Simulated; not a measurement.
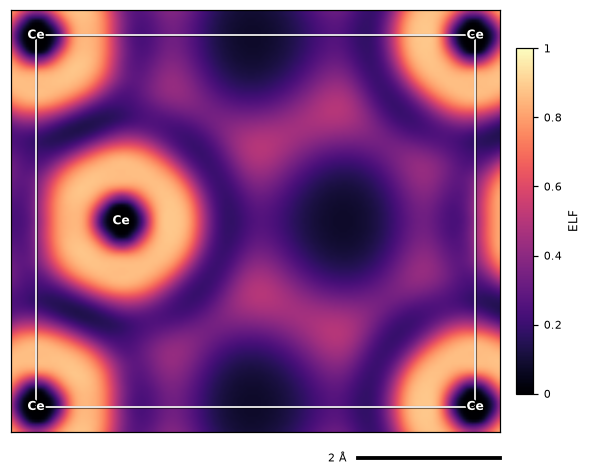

The picture shows: Ce. Electron localisation function on the (100) plane of the conventional cell.

Space group Cmcm; a structure from a database of computed crystals, not necessarily the ambient phase; the SCF solution may not be the lowest one; no Hubbard U on the f states and no spin–orbit coupling; the program warned that a starting moment wasn't kept; spin-polarised, but the moments vanished.

All numbers below come from Kohn-Sham DFT of a periodic cell, PBE, built-in PAW.

In a PAW calculation such maps are meaningful between the atoms, not at the nuclei.

Input

```
crystal:
  lattice:
    - [1.57511469, -3.08629385, 0.0]
    - [1.57511469, 3.08629385, 0.0]
    - [0.0, 0.0, 5.2209821]
  atoms:
    - { symbol: Ce, position: [0.09685328, 0.90314672, 0.25], spin: 2.5 }
    - { symbol: Ce, position: [0.90314672, 0.09685328, 0.75], spin: 2.5 }
hamiltonian:
  xc: pbe
  pseudopotentials: { kind: paw }
magnetization:
  spin_polarized: true
kpoints:
  mp_grid: { grid: [9, 9, 5] }
scf:
  occupations: { method: fermi_dirac, width: 0.05 }
output:
  forces: true
  stress: true
  eigenvalues: true
  write_density: true
  write_potential: true
  elf: true
  volumetric_format: npy
```

Command:

```sh
dft run input.yaml --threads 2 --pin off --max-ram 5120MiB --backend cpu --events-out ev --progress --plain --runs-dir out
```

Below, planes, directions and counts refer to the conventional cell (a = 3.15 Å, b = 6.17 Å, c = 5.22 Å, α = 90.00°, β = 90.00°, γ = 90.00°).

> What do the fields say about this system?

The section cuts through Ce sites. Ce–Ce (2.87 Å): the ELF is about 0.15 at the midpoint (no localised pair shows between them). The features right at Ce lie inside the PAW spheres, where the map follows smoothed inner orbitals and isn't to be read closely.

Run time: the PBE single point behind this (2 atoms in its input) took 17 s (wall time) on 2 threads of Intel Xeon at 2.7 GHz, with a peak memory of 0.54 GiB. The host was shared, so the time is rough. The program was a development build.
